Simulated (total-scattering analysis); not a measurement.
# Structure factor of glassy 63SiO₂–13GeO₂–24Nd₂O₃ (mol %)

Glassy 63SiO₂–13GeO₂–24Nd₂O₃ (mol %) at 300 K, in a periodic box of 601 atoms; classical molecular dynamics, Morse and Coulomb pair potential with partial charges (Pedone, Malavasi, Menziani, Cormack and Segre, J. Phys. Chem. B 110, 11780 (2006)). The density is 5.94 g/cm³, the mean pressure 25.0 GPa. All curves are averages over 8.0 ps. How it was made: 601 atoms placed at random at 4.16 g/cm³, melted at 3500 K for 8 ps, cooled at 200 K/ps. So fast a quench leaves no time for crystals.

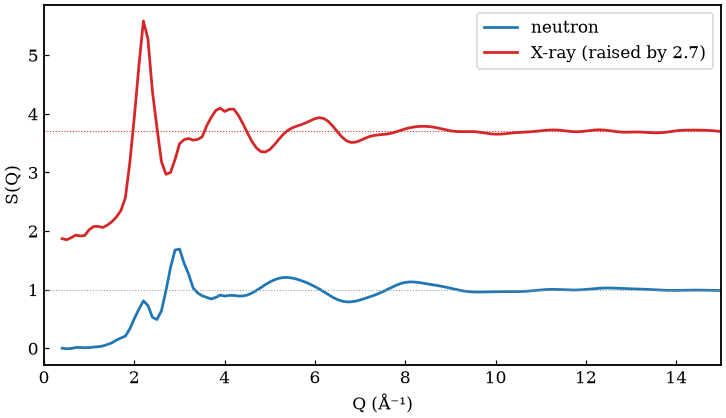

The X-ray curve is highest at Q = 2.22 Å⁻¹ (S ≈ 2.9), the neutron curve at 2.95 Å⁻¹ (S ≈ 1.7). The two differ because they weigh the pairs of atoms differently: Nd–Nd counts for 23 % with X-rays (at Q = 0, by the numbers of electrons) and 3 % with neutrons, O–O for 9 % and 40 %. The first clear peak of the X-ray curve, at 2.22 Å⁻¹, stands for a repeat length of 2π/Q = 2.83 Å. S(Q) may fall below zero in this (Faber–Ziman) form, because a smooth part from the difference between the atoms, ⟨f²⟩ − ⟨f⟩², is taken off first.

Unless a measurement is named, the values are calculated.

The run (LAMMPS, dynamics of 19610 steps in all, Nd82Si109Ge23O387, 601 atoms) took 49 s on 1 thread of Arm Neoverse V2, shared host.
